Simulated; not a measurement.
# MgF2 (P4_2/mnm):V_F-Lu_Mg, thermodynamic levels from a 72-atom cell

Charge states of V_F-Lu_Mg in MgF2 (P4_2/mnm), set against the band edges. Model: a cell of 72 host atoms with 1 site emptied and Lu put on another atom's site.

Method: place-levels on PBEsol runs: charge-transition levels and formation energies with image-charge correction and potential alignment at the atomic sites; PAW set soft_1.

### Step 1. Set-up

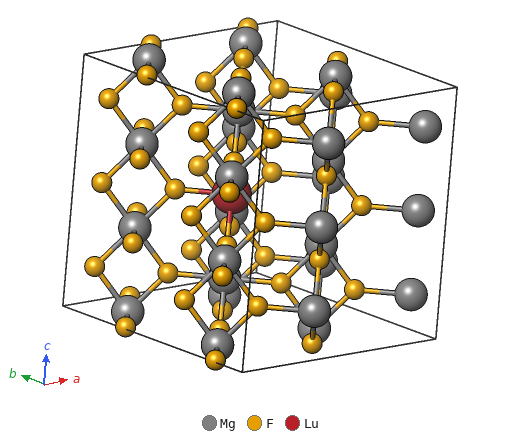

The cell as given, slightly off an axis (magnesium grey, fluorine orange, lutetium red). Some periodic images of atoms are drawn too.

The cell holds 71 atoms: 23 Mg, 47 F and 1 Lu. Its edges and angles: a = 9.279 Å, b = 9.279 Å, c = 9.191 Å, α = 90.0°, β = 90.0°, γ = 90.0°. It derives from MgF2 (space group P4_2/mnm). Nearest the centre at fractional (0.326, 0.674, 0.500): Lu25 at 1.00 Å, F28 at 2.24 Å, F32 at 2.24 Å, F27 at 2.24 Å, F34 at 2.24 Å, Mg61 at 2.75 Å, Mg67 at 2.75 Å, F29 at 2.99 Å.

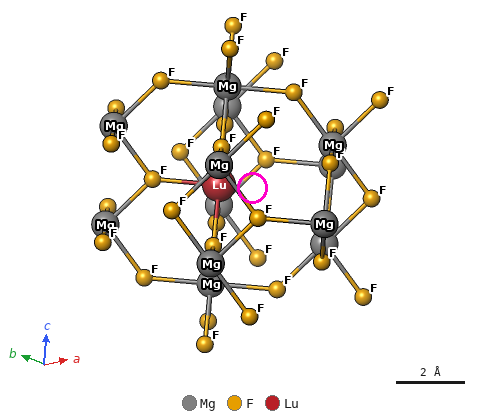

The atoms within 5 Å of the centre. A ring marks the centre wherever it is empty.

The host's dielectric constants go in as inputs: (2.03, 2.03, 2.06) for the electrons alone, (5.73, 5.73, 4.84) with the ions, from a response run on this crystal (DFPT, PBEsol) at that run's own cell.

The cell's shortest repeat is 9.2 Å.

### Step 2. What was run first

A transition level is the Fermi level at which two charge states cost the same, so each charge needs its own total energy, at its own relaxed structure.

Random displacements of about 0.05 Å break the site symmetry at the start, so that the relaxation can reach a distorted minimum if there is one. Forces are taken at one point at (¼, ¼, ¼). The cell holds 1 electron more than the neutral one, with a uniform background that keeps it neutral on the whole. The electron count is odd, so at least one spin is unpaired; this run locks the moment at 1 μB.

The sampling was tested on the host first: at the k-points planned (1x1x1 shifted 0.25 0.25 0.25) its energy lies 0.000 eV an atom from the dense-mesh value, under the bound of 0.02 eV set for this test; that bounds the host's error, not the defect's.

One of the inputs; charge, spin and start change from state to state.

Contents of qm1_M1.relax/input.yaml:

```yaml
crystal:
  lattice:
    - [9.27873723, 0.0, 0.0]
    - [0.0, 9.27873723, 0.0]
    - [0.0, 0.0, 9.19092355]
  atoms:
    - { symbol: Mg, position: [0.25, 0.25, 0.16666667] }
    - { symbol: Mg, position: [0.0, 0.0, 0.0] }
[... 6 atom lines left out ...]
    - { symbol: F, position: [0.34826869, 0.34826869, 0.33333333] }
[... 2 atom lines left out ...]
    - { symbol: F, position: [0.09826869, 0.40173131, 0.5] }
[... 2 atom lines left out ...]
    - { symbol: F, position: [0.34826869, 0.34826869, 0.66666667] }
[... 3 atom lines left out ...]
    - { symbol: Mg, position: [0.25, 0.75, 0.16666667] }
[... 2 atom lines left out ...]
    - { symbol: F, position: [0.40173131, 0.59826869, 0.16666667] }
[... 2 atom lines left out ...]
    - { symbol: Lu, position: [0.25, 0.75, 0.5] }
[... 1 atom line left out ...]
    - { symbol: F, position: [0.34826869, 0.84826869, 0.33333333] }
    - { symbol: F, position: [0.15173131, 0.65173131, 0.33333333] }
    - { symbol: F, position: [0.09826869, 0.90173131, 0.5] }
    - { symbol: Mg, position: [0.25, 0.75, 0.83333333] }
    - { symbol: Mg, position: [0.0, 0.5, 0.66666667] }
    - { symbol: F, position: [0.34826869, 0.84826869, 0.66666667] }
    - { symbol: F, position: [0.40173131, 0.59826869, 0.83333333] }
    - { symbol: F, position: [0.15173131, 0.65173131, 0.66666667] }
[... 12 atom lines left out ...]
    - { symbol: F, position: [0.59826869, 0.40173131, 0.5] }
[... 13 atom lines left out ...]
    - { symbol: Mg, position: [0.5, 0.5, 0.33333333] }
[... 2 atom lines left out ...]
    - { symbol: F, position: [0.65173131, 0.65173131, 0.33333333] }
    - { symbol: F, position: [0.59826869, 0.90173131, 0.5] }
[... 1 atom line left out ...]
    - { symbol: Mg, position: [0.5, 0.5, 0.66666667] }
[... 2 atom lines left out ...]
    - { symbol: F, position: [0.65173131, 0.65173131, 0.66666667] }
    - { symbol: F, position: [0.59826869, 0.90173131, 0.83333333] }
  host:
    repeats: [2, 2, 3]
    atoms:
      - { symbol: Mg, position: [0.5, 0.5, 0.5] }
      - { symbol: Mg, position: [0.0, 0.0, 0.0] }
      - { symbol: F, position: [0.69653738, 0.69653738, 0.0] }
      - { symbol: F, position: [0.80346262, 0.19653738, 0.5] }
      - { symbol: F, position: [0.30346262, 0.30346262, 0.0] }
      - { symbol: F, position: [0.19653738, 0.80346262, 0.5] }
total_charge: -1
basis:
  ecutwfc: 420
  xc_grid: 2
hamiltonian:
  xc: pbesol
  pseudopotentials: { kind: paw, paw: { folder: soft_1 }, xc_functional: pbe }
kpoints:
  mp_grid: { grid: [1, 1, 1], shift: [0.25, 0.25, 0.25] }
magnetization:
  spin_polarized: true
  initial_magnetization: 1
  spin_locking: { lock_magnetization: hard }
scf:
  occupations: { method: fixed }
  max_iter: 80
output:
  forces: true
  charged_corrections:
    epsilon: [2.03, 2.03, 2.06]
    static_epsilon: [5.73, 5.73, 4.84]
    defect_position: [0.325866, 0.674134, 0.5]
relax:
  f_tol: 0.02
  max_steps: 80
  random_displacement: { amplitude: 0.05, seed: 587 }
checkpoint:
  write: "../qm1_M1.relax.run"
  compress: false
  write_wavefunctions: true
  write_every: 100000
```

On the command line:

```console
dft run input.yaml --threads 4 --pin off --max-ram 15073MiB --backend cpu --events-out ev --progress --plain --runs-dir out
```

The relaxed structure is kept and the sampling changed to a 2×2×2 shifted mesh.

The run of this state that the levels use, under PBEsol:

Contents of qm1_M1.point/input.yaml:

```yaml
crystal:
  checkpoint: "../qm1_M1.relax.run"
  host: checkpoint
total_charge: -1
basis:
  ecutwfc: 420
  xc_grid: 2
hamiltonian:
  xc: pbesol
  pseudopotentials: { kind: paw, paw: { folder: soft_1 }, xc_functional: pbe }
kpoints:
  mp_grid: { grid: [2, 2, 2], shift: [0.5, 0.5, 0.5] }
magnetization:
  spin_polarized: true
  initial_magnetization: 1
  spin_locking: { lock_magnetization: hard }
scf:
  occupations: { method: fermi_dirac, width: 0.01 }
  max_iter: 80
output:
  forces: true
  eigenvalues: true
  charged_corrections:
    epsilon: [2.03, 2.03, 2.06]
    static_epsilon: [5.73, 5.73, 4.84]
    defect_position: [0.325866, 0.674134, 0.5]
  eigenstates: { localisation: true }
  populations: true
  efg: {}
checkpoint:
  read: "../qm1_M1.relax.run"
  write: "../qm1_M1.point.run"
  compress: false
  write_wavefunctions: false
  write_every: 100000
```

Relaxations under PBEsol at one point at (¼, ¼, ¼); times on 4 threads of Arm Neoverse V2, shared host:

| charge | moment (μB) | occupations | outcome | steps | largest displacement against the far atoms (Å) | time |
| --- | --- | --- | --- | --- | --- | --- |
| −1 | 1 | fixed | converged | 7 | 0.35 | 4.1 min |
| 0 | 0 | fixed | converged | 6 | 0.28 | 98 s |
| 0 | 2 | fixed | converged | 9 | 0.36 | 4.9 min |
| +1 | 1 | fixed | converged | 7 | 0.15 | 3 min |
| +2 | 0 | fixed | converged | 5 | 0.28 | 82 s |
| +2 | 2 | fixed | converged | 6 | 0.14 | 4 min |
| +3 | 1 | fixed | converged | 6 | 0.28 | 4.4 min |

Single points under PBEsol at a 2×2×2 shifted mesh; times on 4 threads of Arm Neoverse V2, shared host:

| charge | moment (μB) | occupations | outcome | time |
| --- | --- | --- | --- | --- |
| −1 | 1 | fermi-dirac | converged | 3.4 min |
| 0 | 0 | fermi-dirac | converged | 81 s |
| 0 | 2 | fermi-dirac | converged | 3.6 min |
| +1 | 1 | fermi-dirac | converged | 3 min |
| +2 | 0 | fermi-dirac | converged | 70 s |
| +2 | 2 | fermi-dirac | converged | 3.8 min |
| +3 | 1 | fermi-dirac | converged | 3.7 min |

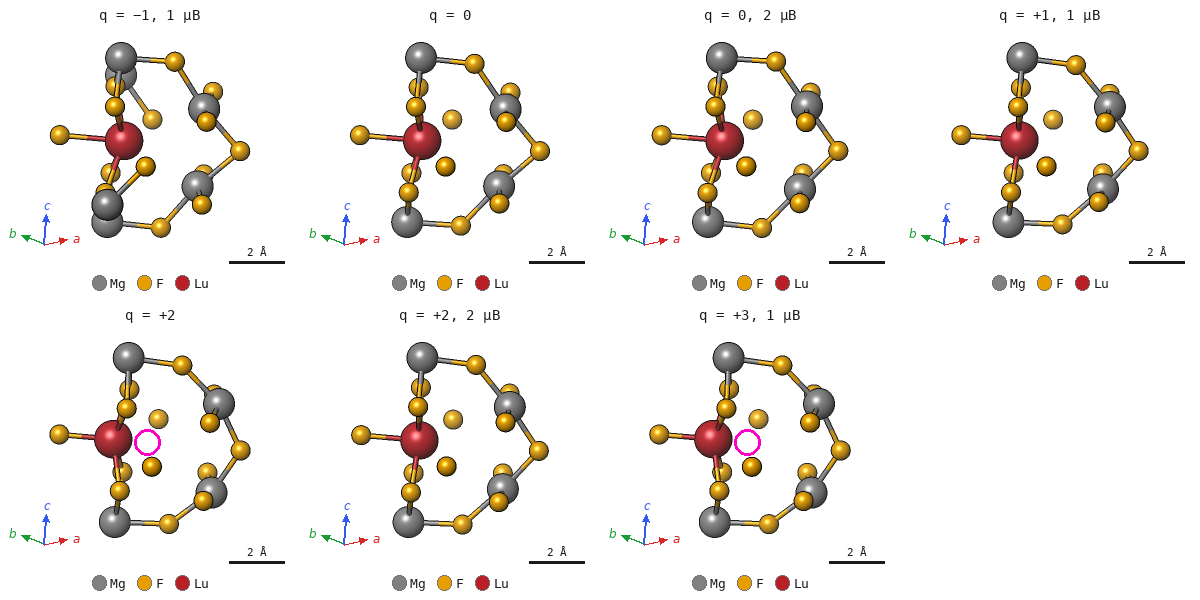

The structures near the centre after relaxation with PBEsol, by charge. A ring marks the centre wherever it is empty. Bonds to atoms that aren't drawn are left out.

Distances (Å) from the ideal centre to the nearest atoms after relaxation with PBEsol:

| charge | moment (μB) | 1. | 2. | 3. | 4. | 5. | 6. |
| --- | --- | --- | --- | --- | --- | --- | --- |
| −1 | 1 | Lu 0.64 | F 2.37 | F 2.37 | F 2.42 | F 2.43 | Mg 2.63 |
| 0 | 0 | Lu 0.72 | F 2.34 | F 2.35 | F 2.35 | F 2.35 | Mg 2.68 |
| 0 | 2 | Lu 0.64 | F 2.37 | F 2.38 | F 2.39 | F 2.39 | Mg 2.75 |
| +1 | 1 | Lu 0.86 | F 2.32 | F 2.33 | F 2.33 | F 2.33 | Mg 2.84 |
| +2 | 0 | Lu 1.26 | F 2.21 | F 2.21 | F 2.22 | F 2.22 | Mg 3.02 |
| +2 | 2 | Lu 0.85 | F 2.33 | F 2.33 | F 2.33 | F 2.33 | Mg 2.84 |
| +3 | 1 | Lu 1.26 | F 2.21 | F 2.22 | F 2.23 | F 2.24 | Mg 3.02 |

(Part 1 of 2 ends here.)

[Logs are printed without paths, hosts, clocks, repeated set-up lines and the standing remarks that a program may print on its own settings, such as how far it seeks lower states.]

[Hosts, paths, dates, database ids (printed as entryN), source tags and the programs' standing remarks are cut or masked in the printed files.]

[Where a table of states has a column of steps, it counts the stored structures, which are thinned; the runs took as many ionic steps or more.]

[A defect's name tells the site on which it was built; relaxed atoms can leave that site.]

[For some hosts the program warned that the k-mesh of the response run may be too coarse for force constants and the static dielectric constant; such warnings are not shown here.]
